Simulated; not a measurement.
# NaB2N2: a trial structure relaxed, part 2 of 3

The task: take a trial cell of NaB2N2 to zero force and stress.

DFT PBE, scalar-relativistic, plane waves, PAW. The steps go on from the part before.

## (4) Coarse relaxation

File input.yaml:

```yaml
crystal:
  lattice:
    - [2.70489031, 0.0, 0.0]
    - [0.0, 3.60577052, 0.0]
    - [0.0, 0.0, 3.60577052]
  atoms:
    - { symbol: Na, position: [0.5, 0.0, 0.529774] }
    - { symbol: B, position: [0.0, 0.5, 0.279774] }
    - { symbol: B, position: [0.0, 0.5, 0.720226] }
    - { symbol: "N", position: [0.0, 0.81605798, 0.0] }
    - { symbol: "N", position: [0.0, 0.18394202, 0.0] }
basis:
  ecutwfc: 420
kpoints:
  mp_grid: { grid: [6, 6, 6] }
hamiltonian:
  xc: pbe
scf:
  occupations: { method: gaussian, width: 0.1 }
  lower_state_search: "off"
output:
  forces: true
  stress: true
  eigenvalues: true
relax:
  adjacent_minimum: "off"
  f_tol: 0.04
  max_steps: 70
  cell: { stress_tol: 0.4 }
```

On the command line:

```
> dft run input.yaml --threads 1 --pin off --max-ram 2560MiB --backend cpu --events-out ev --progress --plain --runs-dir out
```

Standard output:

```text
Warning: RAYON_NUM_THREADS=1 ignored (pool sized by the plan → 1); use --threads N
Engine: dft, x86_64-unknown-linux-gnu
Pseudopotentials: kind: paw
Pseudopotential: Na, paw, valence charge 9, recommended cutoff 420 eV (normal), Na.paw
Pseudopotential: B, paw, valence charge 3, recommended cutoff 420 eV (normal), B.paw
Pseudopotential: N, paw, valence charge 5, recommended cutoff 420 eV (normal), N.paw
Functional definition: PBE
  parameter kappa = 0.804
  parameter beta = 0.06672455060314922
  exchange = pbe_x(kappa = kappa, mu = beta*pi^2/3)
  correlation = pbe_c(beta = beta)
Crystal: 5 atoms, lattice volume = 35.168 Å³
Basis set: ecut = 420 eV, 705 PW (Γ), exchange–correlation on 40×50×50 points (8 copies of the dense FFT grid, shifted against one another)
Bands: 18, of which v1, the nominal top of the filled ones, is band 13 counted from 1 (12 counted from 0)
Symmetry: 4 space group operations
Space group: Pmm2 (ITA 25), of the structure as read, at distance tolerance 3.3e-5 Å
k-points: 64 of 216 (time reversal used)
Non-local potential: Na, projectors of the file, l = 0: 3, l = 1: 2, l = 2: 1
Non-local potential: B, projectors of the file, l = 0: 2, l = 1: 2, l = 2: 1
Non-local potential: N, projectors of the file, l = 0: 2, l = 1: 2, l = 2: 1
PAW form: soft (Blöchl's): semilocal exchange-correlation on the pseudo side does not see the compensation charge
PAW one-centre angular grid: Na, 110 points (default); XC on 64 Gauss nodes
PAW one-centre angular grid: B, 110 points (default); XC on 64 Gauss nodes
PAW one-centre angular grid: N, 110 points (default); XC on 64 Gauss nodes
Initial density: superposition of atomic densities (neutral atoms: chi_scale 0, normalization atom), corrected by the library's trained network
Initial wavefunctions: pseudopotential atomic-orbital guess
Functional: x = pbe(κ = 0.804, μ = 0.2195149727645171), c = pbe(β = 0.06672455060314922)
SCF iter   1: F=—  HF=-2564.221906 eV  |F-HF|=—  |Δ(HF+E_count)|=         —  Δρ=2.00e-2  dr2=1.78e-1  ethr=1.77e-3  ⟨swp⟩=5.4  Hψ=5902  notcnv=0
preconditioner: auto → Kerker (q_TF=auto, 2.577 Å⁻¹)  [metal: Δε(μ)=0.103 eV  Ē_g=20.115 eV  σ=0.100 eV  W_gap=0.47  n_scr=10 (ndim 8)  ℏωp=30.0 eV  f_vac=0.000  D(μ)=0.60/eV (n_scr^D=4)]
SCF iter   2: F=—  HF=-2564.182580 eV  |F-HF|=—  |Δ(HF+E_count)|=   3.93e-2  Δρ=7.37e-3  dr2=2.03e-2  ethr=7.13e-4  ⟨swp⟩=2.0  Hψ=1892  notcnv=0  defer=74
SCF iter   3: F=—  HF=-2564.178230 eV  |F-HF|=—  |Δ(HF+E_count)|=   4.35e-3  Δρ=4.07e-3  dr2=5.83e-3  ethr=8.13e-5  ⟨swp⟩=1.0  Hψ=1072  notcnv=0  defer=74
SCF iter   4: F=—  HF=-2564.176543 eV  |F-HF|=—  |Δ(HF+E_count)|=   1.69e-3  Δρ=8.84e-4  dr2=5.64e-4  ethr=2.33e-5  ⟨swp⟩=2.4  Hψ=1529  notcnv=0  defer=74
SCF iter   5: F=—  HF=-2564.176436 eV  |F-HF|=—  |Δ(HF+E_count)|=   1.07e-4  Δρ=4.47e-4  dr2=8.80e-5  ethr=2.25e-6  ⟨swp⟩=2.2  Hψ=1621  notcnv=0  defer=74
SCF iter   6: F=—  HF=-2564.176404 eV  |F-HF|=—  |Δ(HF+E_count)|=   3.23e-5  Δρ=6.06e-5  dr2=1.79e-6  ethr=3.52e-7  ⟨swp⟩=2.4  Hψ=1391  notcnv=0  defer=76
SCF iter   7: F=—  HF=-2564.176404 eV  |F-HF|=—  |Δ(HF+E_count)|=   1.96e-7  Δρ=2.04e-5  dr2=1.09e-7  ethr=7.14e-9  ⟨swp⟩=2.0  Hψ=1786  notcnv=0  defer=76
SCF iter   8: F=-2564.176404 eV  HF=-2564.176404 eV  |F-HF|=5.12e-9  |Δ(HF+E_count)|=  5.03e-10  Δρ=6.67e-6  dr2=1.43e-8  ethr=4.00e-10  ⟨swp⟩=8.1  Hψ=5110  notcnv=0
SCF 1 converged in 8 iterations: F = -2564.176404 eV  dr2 = 1.43e-8
relax step   1: F+E_penalty+E_count = -2564.17640400 eV  Δ(F+E_penalty+E_count) = +0.000e0 eV  max|allowed force component| = 4.714e0 eV/Å  Δτ_max = 0.0000 Å  P = +33.302 GPa  Ω = 35.168 Å³  (8 SCF iters, dr2 threshold 1.00e-7 eV, accepted)
Crystal: 5 atoms, lattice volume = 37.250 Å³
Basis set: ecut = 420 eV, 741 PW (Γ), exchange–correlation on 40×50×50 points (8 copies of the dense FFT grid, shifted against one another)
Initial density: handed on by an earlier stage of this run
Initial wavefunctions: those handed on with the density
iter 1 solved again at ethr=1.25e-4 eV; its pass at ethr=3.10e-3 eV (dr2=3.14e-2 eV) is discarded
SCF iter   1: F=—  HF=-2564.957499 eV  |F-HF|=—  |Δ(HF+E_count)|=         —  Δρ=9.95e-3  dr2=3.15e-2  ethr=1.25e-4  ⟨swp⟩=1.0  Hψ=7011  notcnv=0
preconditioner: auto → none  [insulator: Δε(μ)=0.183 eV  Ē_g=19.810 eV  σ=0.100 eV  W_gap=0.57  n_scr=10 (ndim 8)  ℏωp=29.2 eV  f_vac=0.000  D(μ)=0.50/eV (n_scr^D=0)  ε∞_Penn≈3.2]
SCF iter   2: F=—  HF=-2564.947279 eV  |F-HF|=—  |Δ(HF+E_count)|=   1.02e-2  Δρ=3.59e-3  dr2=2.85e-3  ethr=1.25e-4  ⟨swp⟩=2.1  Hψ=1618  notcnv=0
SCF iter   3: F=—  HF=-2564.947024 eV  |F-HF|=—  |Δ(HF+E_count)|=   2.55e-4  Δρ=9.79e-4  dr2=1.17e-4  ethr=1.14e-5  ⟨swp⟩=2.0  Hψ=1536  notcnv=0
SCF iter   4: F=—  HF=-2564.947043 eV  |F-HF|=—  |Δ(HF+E_count)|=   1.91e-5  Δρ=1.83e-4  dr2=4.49e-6  ethr=4.67e-7  ⟨swp⟩=2.5  Hψ=1696  notcnv=0
iter 5 did not close the SCF: its close was put off for the readings that it lacked (scf_convergence_deferred on its scf_iter line)
SCF iter   5: F=-2564.947047 eV  HF=-2564.947047 eV  |F-HF|=1.95e-8  |Δ(HF+E_count)|=   3.81e-6  Δρ=1.47e-5  dr2=3.22e-8  ethr=1.79e-8  ⟨swp⟩=2.5  Hψ=1843  notcnv=0
SCF iter   6: F=-2564.947047 eV  HF=-2564.947047 eV  |F-HF|=8.44e-10  |Δ(HF+E_count)|=   2.69e-8  Δρ=3.33e-6  dr2=2.14e-9  ethr=1.29e-10  ⟨swp⟩=1.8  Hψ=3748  notcnv=0
SCF 2 converged in 6 iterations: F = -2564.947047 eV  dr2 = 2.14e-9
relax step   2: F+E_penalty+E_count = -2564.94704709 eV  Δ(F+E_penalty+E_count) = -7.706e-1 eV  max|allowed force component| = 2.587e0 eV/Å  Δτ_max = 0.0214 Å  P = +22.412 GPa  Ω = 37.250 Å³  energy of the carried Pulay correction = -8.655e-3 eV  (6 SCF iters, dr2 threshold 5.00e-7 eV, accepted)
Crystal: 5 atoms, lattice volume = 39.485 Å³
Basis set: ecut = 420 eV, 751 PW (Γ), exchange–correlation on 40×50×50 points (8 copies of the dense FFT grid, shifted against one another)
iter 1 solved again at ethr=1.27e-4 eV; its pass at ethr=3.10e-3 eV (dr2=3.19e-2 eV) is discarded
SCF iter   1: F=—  HF=-2565.470831 eV  |F-HF|=—  |Δ(HF+E_count)|=         —  Δρ=9.91e-3  dr2=3.20e-2  ethr=1.27e-4  ⟨swp⟩=1.0  Hψ=6980  notcnv=0
preconditioner: auto → none  [insulator: Δε(μ)=0.143 eV  Ē_g=19.444 eV  σ=0.100 eV  W_gap=0.68  n_scr=10 (ndim 8)  ℏωp=28.3 eV  f_vac=0.000  D(μ)=0.57/eV (n_scr^D=0)  ε∞_Penn≈3.1]
SCF iter   2: F=—  HF=-2565.460712 eV  |F-HF|=—  |Δ(HF+E_count)|=   1.01e-2  Δρ=3.71e-3  dr2=3.34e-3  ethr=1.27e-4  ⟨swp⟩=2.5  Hψ=1584  notcnv=0
SCF iter   3: F=—  HF=-2565.460355 eV  |F-HF|=—  |Δ(HF+E_count)|=   3.56e-4  Δρ=8.77e-4  dr2=9.47e-5  ethr=1.34e-5  ⟨swp⟩=2.0  Hψ=1541  notcnv=0
SCF iter   4: F=—  HF=-2565.460295 eV  |F-HF|=—  |Δ(HF+E_count)|=   5.97e-5  Δρ=1.86e-4  dr2=4.84e-6  ethr=3.79e-7  ⟨swp⟩=2.4  Hψ=1734  notcnv=0
iter 5 did not close the SCF: its close was put off for the readings that it lacked (scf_convergence_deferred on its scf_iter line)
SCF iter   5: F=-2565.460300 eV  HF=-2565.460300 eV  |F-HF|=1.98e-8  |Δ(HF+E_count)|=   4.37e-6  Δρ=1.48e-5  dr2=4.43e-8  ethr=1.94e-8  ⟨swp⟩=2.6  Hψ=1806  notcnv=0
SCF iter   6: F=-2565.460300 eV  HF=-2565.460300 eV  |F-HF|=2.07e-10  |Δ(HF+E_count)|=   3.21e-8  Δρ=3.63e-6  dr2=2.62e-9  ethr=1.77e-10  ⟨swp⟩=2.2  Hψ=4052  notcnv=0
SCF 3 converged in 6 iterations: F = -2565.460300 eV  dr2 = 2.62e-9
relax step   3: F+E_penalty+E_count = -2565.46029979 eV  Δ(F+E_penalty+E_count) = -5.133e-1 eV  max|allowed force component| = 4.821e-1 eV/Å  Δτ_max = 0.0231 Å  P = +13.243 GPa  Ω = 39.485 Å³  energy of the carried Pulay correction = -1.741e-2 eV  (6 SCF iters, dr2 threshold 5.00e-7 eV, accepted)
[... from here on, the SCF cycles and remarks between the steps are left out ...]
relax step   4: F+E_penalty+E_count = -2565.74355992 eV  Δ(F+E_penalty+E_count) = -2.833e-1 eV  max|allowed force component| = 2.151e-1 eV/Å  Δτ_max = 0.0139 Å  P = +8.009 GPa  Ω = 41.342 Å³  energy of the carried Pulay correction = -2.430e-2 eV  (6 SCF iters, dr2 threshold 5.00e-7 eV, accepted)
relax step   5: F+E_penalty+E_count = -2565.90170682 eV  Δ(F+E_penalty+E_count) = -1.581e-1 eV  max|allowed force component| = 1.470e-1 eV/Å  Δτ_max = 0.0110 Å  P = +4.902 GPa  Ω = 42.826 Å³  energy of the carried Pulay correction = -2.957e-2 eV  (6 SCF iters, dr2 threshold 5.00e-7 eV, accepted)
relax step   6: F+E_penalty+E_count = -2565.97588545 eV  Δ(F+E_penalty+E_count) = -7.418e-2 eV  max|allowed force component| = 6.955e-2 eV/Å  Δτ_max = 0.0141 Å  P = +0.883 GPa  Ω = 44.571 Å³  energy of the carried Pulay correction = -3.552e-2 eV  (6 SCF iters, dr2 threshold 5.00e-7 eV, accepted)
relax step   7: F+E_penalty+E_count = -2565.97672771 eV  Δ(F+E_penalty+E_count) = -8.423e-4 eV  max|allowed force component| = 4.701e-2 eV/Å  Δτ_max = 0.0057 Å  P = +0.060 GPa  Ω = 44.866 Å³  energy of the carried Pulay correction = -3.650e-2 eV  (5 SCF iters, dr2 threshold 5.00e-7 eV, accepted)
relax step   8: F+E_penalty+E_count = -2565.97732609 eV  Δ(F+E_penalty+E_count) = -5.984e-4 eV  max|allowed force component| = 6.108e-2 eV/Å  Δτ_max = 0.0203 Å  P = -0.030 GPa  Ω = 44.870 Å³  energy of the carried Pulay correction = -3.651e-2 eV  (6 SCF iters, dr2 threshold 1.38e-7 eV, accepted)
relax step   9: F+E_penalty+E_count = -2565.97736742 eV  Δ(F+E_penalty+E_count) = -4.133e-5 eV  max|allowed force component| = 1.235e-2 eV/Å  Δτ_max = 0.0012 Å  P = +0.013 GPa  Ω = 44.874 Å³  energy of the carried Pulay correction = -3.652e-2 eV  (4 SCF iters, dr2 threshold 2.33e-7 eV, accepted)
relax step  10: F+E_penalty+E_count = -2566.32640069 eV  Δ(F+E_penalty+E_count) = -3.490e-1 eV  max|allowed force component| = 1.560e-2 eV/Å  Δτ_max = 0.0000 Å  P = +6.701 GPa  Ω = 44.874 Å³  stress off target by 1.52e1 GPa  SCF on the basis re-selected at this cell (its energy is not comparable with the rows above)  (8 SCF iters)
relax step  11: F+E_penalty+E_count = -2566.47104912 eV  Δ(F+E_penalty+E_count) = -1.446e-1 eV  max|allowed force component| = 1.025e-1 eV/Å  Δτ_max = 0.0029 Å  P = +5.486 GPa  Ω = 46.471 Å³  energy of the carried Pulay correction = -6.821e-3 eV  (6 SCF iters, dr2 threshold 5.00e-7 eV, accepted)
relax step  12: F+E_penalty+E_count = -2566.57671640 eV  Δ(F+E_penalty+E_count) = -1.057e-1 eV  max|allowed force component| = 9.408e-2 eV/Å  Δτ_max = 0.0018 Å  P = +3.255 GPa  Ω = 48.292 Å³  energy of the carried Pulay correction = -1.636e-2 eV  (5 SCF iters, dr2 threshold 5.00e-7 eV, accepted)
relax step  13: F+E_penalty+E_count = -2566.63863569 eV  Δ(F+E_penalty+E_count) = -6.192e-2 eV  max|allowed force component| = 4.420e-2 eV/Å  Δτ_max = 0.0009 Å  P = +1.816 GPa  Ω = 49.983 Å³  energy of the carried Pulay correction = -2.752e-2 eV  (5 SCF iters, dr2 threshold 5.00e-7 eV, accepted)
relax step  14: F+E_penalty+E_count = -2566.65591960 eV  Δ(F+E_penalty+E_count) = -1.728e-2 eV  max|allowed force component| = 2.350e-2 eV/Å  Δτ_max = 0.0005 Å  P = +0.129 GPa  Ω = 51.694 Å³  energy of the carried Pulay correction = -4.045e-2 eV  (5 SCF iters, dr2 threshold 5.00e-7 eV, accepted)
relax step  15: F+E_penalty+E_count = -2566.65477611 eV  Δ(F+E_penalty+E_count) = +1.143e-3 eV  max|allowed force component| = 4.613e-3 eV/Å  Δτ_max = 0.0005 Å  P = +0.047 GPa  Ω = 51.933 Å³  energy of the carried Pulay correction = -4.228e-2 eV  (4 SCF iters, dr2 threshold 5.00e-7 eV, accepted)
relax step  16: F+E_penalty+E_count = -2566.76205397 eV  Δ(F+E_penalty+E_count) = -1.073e-1 eV  max|allowed force component| = 4.974e-3 eV/Å  Δτ_max = 0.0000 Å  P = +1.552 GPa  Ω = 51.933 Å³  stress off target by 4.15e0 GPa  SCF on the basis re-selected at this cell (its energy is not comparable with the rows above)  (6 SCF iters)
relax step  17: F+E_penalty+E_count = -2566.78929361 eV  Δ(F+E_penalty+E_count) = -2.724e-2 eV  max|allowed force component| = 6.276e-2 eV/Å  Δτ_max = 0.0008 Å  P = +0.733 GPa  Ω = 53.635 Å³  energy of the carried Pulay correction = -6.142e-3 eV  (5 SCF iters, dr2 threshold 5.00e-7 eV, accepted)
relax step  18: F+E_penalty+E_count = -2566.78906578 eV  Δ(F+E_penalty+E_count) = +2.278e-4 eV  max|allowed force component| = 4.939e-1 eV/Å  Δτ_max = 0.0062 Å  P = +0.355 GPa  Ω = 55.247 Å³  energy of the carried Pulay correction = -1.336e-2 eV  (6 SCF iters, dr2 threshold 5.00e-7 eV, accepted)
relax step  19: F+E_penalty+E_count = -2566.79250567 eV  Δ(F+E_penalty+E_count) = -3.440e-3 eV  max|allowed force component| = 5.602e-2 eV/Å  Δτ_max = 0.0055 Å  P = -0.272 GPa  Ω = 55.331 Å³  energy of the carried Pulay correction = -1.353e-2 eV  (5 SCF iters, dr2 threshold 5.00e-7 eV, accepted)
relax step  20: F+E_penalty+E_count = -2566.79285855 eV  Δ(F+E_penalty+E_count) = -3.529e-4 eV  max|allowed force component| = 3.836e-2 eV/Å  Δτ_max = 0.0012 Å  P = -0.044 GPa  Ω = 55.277 Å³  energy of the carried Pulay correction = -1.331e-2 eV  (3 SCF iters, dr2 threshold 5.00e-7 eV, accepted)
relax step  21: F+E_penalty+E_count = -2566.81204078 eV  Δ(F+E_penalty+E_count) = -1.918e-2 eV  max|allowed force component| = 3.981e-2 eV/Å  Δτ_max = 0.0000 Å  P = +0.143 GPa  Ω = 55.277 Å³  stress off target by 6.36e-1 GPa  SCF on the basis re-selected at this cell (its energy is not comparable with the rows above)  (6 SCF iters)
relax step  22: F+E_penalty+E_count = -2566.81175022 eV  Δ(F+E_penalty+E_count) = +2.906e-4 eV  max|allowed force component| = 9.366e-3 eV/Å  Δτ_max = 0.0008 Å  P = +0.040 GPa  Ω = 55.776 Å³  energy of the carried Pulay correction = -1.605e-3 eV  (4 SCF iters, dr2 threshold 5.00e-7 eV, accepted)
iter 1 solved again at ethr=2.54e-8 eV; its pass at ethr=3.10e-3 eV (dr2=6.34e-6 eV) is discarded
SCF iter   1: F=—  HF=-2566.813096 eV  |F-HF|=—  |Δ(HF+E_count)|=         —  Δρ=1.61e-4  dr2=9.35e-7  ethr=2.54e-8  ⟨swp⟩=3.5  Hψ=9342  notcnv=0
preconditioner: auto → LDOS  [metal: Δε(μ)=0.028 eV  Ē_g=12.633 eV  σ=0.100 eV  W_gap=0.16  n_scr=14 (ndim 8)  ℏωp=19.3 eV  f_vac=0.073  D(μ)=1.35/eV (n_scr^D=6)  β→1.0]
SCF iter   2: F=—  HF=-2566.813395 eV  |F-HF|=—  |Δ(HF+E_count)|=   2.99e-4  Δρ=3.07e-5  dr2=6.24e-7  ethr=3.74e-9  ⟨swp⟩=2.0  Hψ=1830  notcnv=0
SCF iter   3: F=—  HF=-2566.813394 eV  |F-HF|=—  |Δ(HF+E_count)|=   4.53e-7  Δρ=8.49e-6  dr2=1.18e-8  ethr=2.50e-9  ⟨swp⟩=2.1  Hψ=1555  notcnv=0
SCF iter   4: F=-2566.813395 eV  HF=-2566.813395 eV  |F-HF|=2.07e-10  |Δ(HF+E_count)|=   3.26e-7  Δρ=1.56e-6  dr2=1.22e-9  ethr=1.28e-11  ⟨swp⟩=6.4  Hψ=4882  notcnv=0
SCF 23 converged in 4 iterations: F = -2566.813395 eV  dr2 = 1.22e-9
relax step  23: F+E_penalty+E_count = -2566.81339476 eV  Δ(F+E_penalty+E_count) = -1.645e-3 eV  max|allowed force component| = 9.531e-3 eV/Å  Δτ_max = 0.0000 Å  P = +0.048 GPa  Ω = 55.776 Å³  stress off target by 1.60e-1 GPa  SCF on the basis re-selected at this cell (its energy is not comparable with the rows above)  (4 SCF iters)
basis re-selected at this cell: Δ(F+E_penalty+E_count) = -1.645e-3 eV, ΔP = +0.008 GPa vs the last step (what re-selecting the basis moved, of the pressure what is left beyond the Pulay correction that the steps carried, after the strain that the cell walked since its last selection, with what the two solves' SCF thresholds leave and, on support functions, any second-order correction that the steps lacked; it is no measure of the basis error at this ecutwfc). This SCF's stress stands 1.60e-1 GPa from its target on what of the cell is left free (relax.cell.stress_tol is 4.00e-1 GPa) and its largest allowed force component is 9.53e-3 eV/Å (relax.f_tol is 4.00e-2 eV/Å): within both
SCF converged after 4 iterations
Free energy (F): -2566.813395 eV
Harris-Foulkes:  -2566.813395 eV  (|F-HF|=2.07e-10)
Internal energy: -2566.806651 eV  (E = F + TS)
E sigma→0 (E₀):  -2566.810023 eV
Entropy (-TS):   -0.006743 eV (-1.349 meV/atom)
Fermi energy:    6.903472 eV
--- Per-component energies (eV) ---
  E_band       = -241.480635
  E_kinetic    = 485.542297
  E_local      = -1925.026170  (includes V_loc(G=0)·N_el)
  E_nonlocal   = 229.470562
  E_hartree    = 665.412770
  E_xc         = -222.603178
  E_vxc        = -277.980402  (∫ρ·V_xc dr)
  E_paw        = -675.769633  (= ΣΔE_a)
  E_vpaw       = -84.312900  (= ΣTr[D̂ρ^β])
  E_aug_tail   = 0.000135  (compensation charges beyond the density's cutoff)
  E_ewald      = -1123.833435
  E_smearing   = -0.006743  (= −TS)
  E_closure    = -0.000000  (closes the sum)
  Σ components = -2566.813395   (vs F -2566.813395, Δ=0.00e0)
--- Forces (eV/Å), atoms counted from 1 ---
  atom   1  Na     0.00000000     0.00000000    -0.00046388
  atom   2  B      0.00000000     0.00000000    -0.00724657
  atom   3  B      0.00000000     0.00000000     0.00761070
  atom   4  N      0.00000000    -0.00953112     0.00005039
  atom   5  N      0.00000000     0.00953112     0.00005039
  max |Σ_I F_I| component: 1.03e-6 eV/Å
--- Stress (GPa, compression-positive) ---
        0.160059       0.000000       0.000000
        0.000000      -0.007752       0.000000
        0.000000       0.000000      -0.009539
  P = ⅓ Tr σ = 0.0476 GPa (0.476 kbar)
--- Band table (eV; the first three rows and the last of 64) ---
  k-point 0: bands = ["-46.3171", "-18.2617", "-18.2430", "-18.1870", "-15.0172", "-6.2914", "-6.0247", "-2.4009", "-1.0612", "-0.6724", "2.7460", "6.8478", "7.7421", "8.0850", "11.1497", "11.5653", "13.6882", "14.4761"]
  k-point 1: bands = ["-46.3170", "-18.2683", "-18.2422", "-18.1866", "-14.9841", "-6.2791", "-5.9633", "-3.2713", "-0.9642", "0.4159", "2.3783", "6.8751", "7.3733", "7.9627", "11.6290", "12.3664", "12.7707", "14.4388"]
  k-point 2: bands = ["-46.3167", "-18.2814", "-18.2407", "-18.1858", "-14.9168", "-6.2498", "-5.8335", "-4.2222", "-0.7515", "1.7272", "1.8575", "6.3075", "6.9304", "8.5193", "11.4660", "12.2354", "13.7329", "14.2127"]
  k-point 63: bands = ["-46.3148", "-18.2739", "-18.2425", "-18.2245", "-13.7044", "-11.1538", "-2.4736", "-2.4355", "0.2792", "0.8798", "2.3511", "4.4124", "5.2581", "11.5772", "11.6739", "11.8568", "13.5131", "14.3690"]
--- Relaxed structure (19 steps of the walk, 19 accepted, 4 SCFs on fresh bases) ---
  F+E_penalty+E_count = -2566.81339476 eV   max|allowed force component| = 9.531e-3 eV/Å   (the final SCF, on the basis selected at the relaxed cell)
  cell:  # Å, volume = 55.7757 Å³
    - [4.250665908189259, 0.0, 0.0]
    - [0.0, 3.4823677212604705, 0.0]
    - [0.0, 0.0, 3.7680231623788374]
  atoms:
    - { symbol: Na, position: [0.5, -4.510279424904327e-21, 0.5066422401748057] }
    - { symbol: B, position: [-1.1125277527816115e-37, 0.5, 0.28940256956310695] }
    - { symbol: B, position: [-1.1125277527816115e-37, 0.5, 0.722160144680372] }
    - { symbol: N, position: [1.668791629172417e-37, 0.8036489410820035, 0.005784522790857638] }
    - { symbol: N, position: [1.668791629172417e-37, 0.19635105891799637, 0.005784522790857638] }
```

Wall time 4.1 min (1 thread of AMD EPYC (Zen 3), shared host); peak memory 0.41 GiB.

Relaxation path:

```csv
step,energy from step 1 (eV/cell),largest force component (eV/Å),pressure (GPa),volume (Å³)
1,0.0000,4.7138,33.30,35.17
2,-0.7706,2.5867,22.41,37.25
3,-1.2839,0.4821,13.24,39.49
4,-1.5672,0.2151,8.01,41.34
5,-1.7253,0.1470,4.90,42.83
6,-1.7995,0.0695,0.88,44.57
7,-1.8003,0.0470,0.06,44.87
8,-1.8009,0.0611,-0.03,44.87
9,-1.8010,0.0124,0.01,44.87
10,-2.1500,0.0156,6.70,44.87
11,-2.2946,0.1025,5.49,46.47
12,-2.4003,0.0941,3.25,48.29
13,-2.4622,0.0442,1.82,49.98
14,-2.4795,0.0235,0.13,51.69
15,-2.4784,0.0046,0.05,51.93
16,-2.5856,0.0050,1.55,51.93
17,-2.6129,0.0628,0.73,53.63
18,-2.6127,0.4939,0.35,55.25
19,-2.6161,0.0560,-0.27,55.33
20,-2.6165,0.0384,-0.04,55.28
21,-2.6356,0.0398,0.14,55.28
22,-2.6353,0.0094,0.04,55.78
23,-2.6370,0.0095,0.05,55.78
```

Step 1 is the start. Steps 10, 16, 21, 23 each repeat the geometry before them on a plane-wave basis chosen anew, so the energy can jump there without any move. The walk judges its steps with a correction for the finite basis (Pulay term) that this column leaves out, so accepted steps can climb here and lower ones be refused.

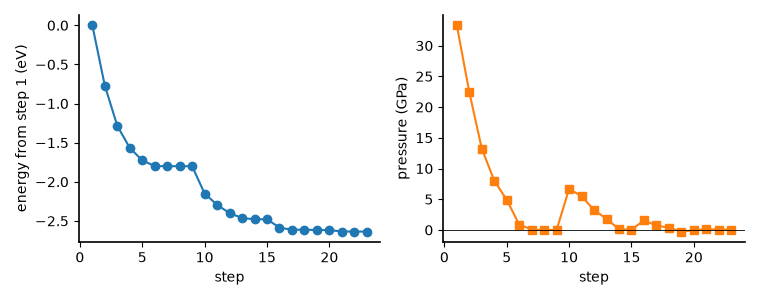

Energy and pressure along the relaxation.

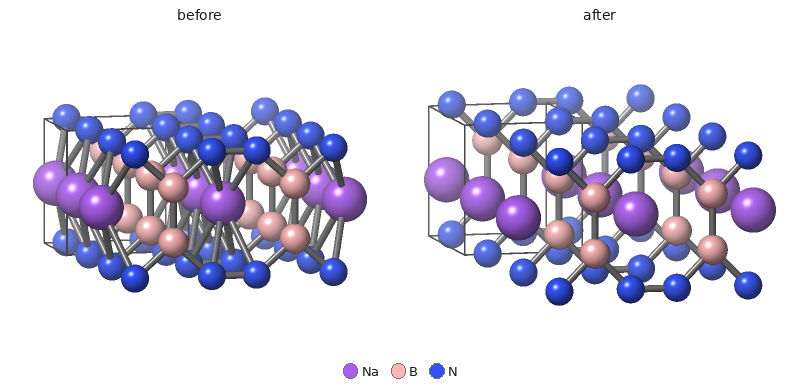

Before and after, at one scale.

|  | before | after | change |
| --- | --- | --- | --- |
| a (Å) | 2.705 | 4.251 | +57.1 % |
| b (Å) | 3.606 | 3.482 | -3.4 % |
| c (Å) | 3.606 | 3.768 | +4.5 % |
| volume (Å³/atom) | 7.03 | 11.16 | +58.6 % |
| shortest distance (Å) | 1.327 | 1.368 | +3.1 % |
| space group (0.01 Å) | Pmm2 | Pmmm | changed |

Forces and stress were held to the start's 4 operations: a distortion of lower symmetry was not tested.

(Part 2 of 3 ends here.)
